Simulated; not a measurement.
# PbMoO₄: crystal structure

PbMoO₄, tetragonal, space group I4₁/a (No. 88); a = 5.456 Å and c = 12.063 Å. This is the relaxed structure, by r²SCAN.

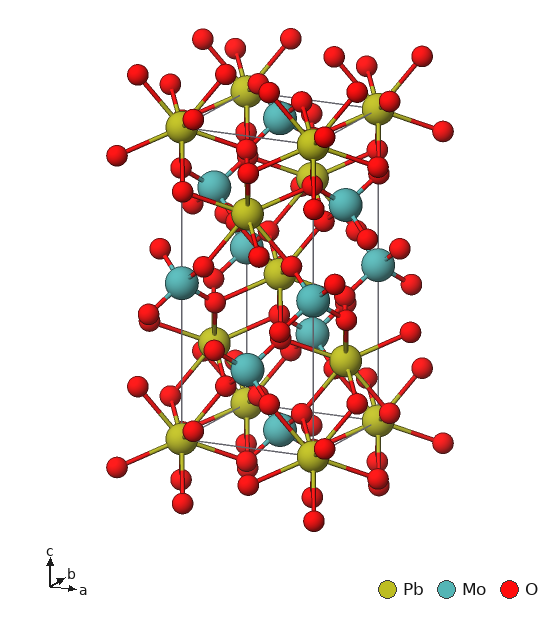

Thin lines mark the conventional cell. Atoms beyond the cell are drawn where they complete the neighbours of those inside.

## Read from the plot

1. How many O atoms surround each Pb, and how far away?
2. How many O atoms surround each Mo, and how are they arranged?
3. And seen from O: to which atoms is it bound?

## Answers

1. Eight O, 2.61–2.64 Å away.
2. Four O, at the corners of a tetrahedron, 1.77 Å away.
3. To one Mo and two Pb.

Measured cost: 9.5 min on 1 thread of AMD EPYC 7R43 (Zen 3), shared host (cell relaxation, r2SCAN, MoPbO4, 12 atoms, k-mesh 6×6×5, cutoff 500 eV).
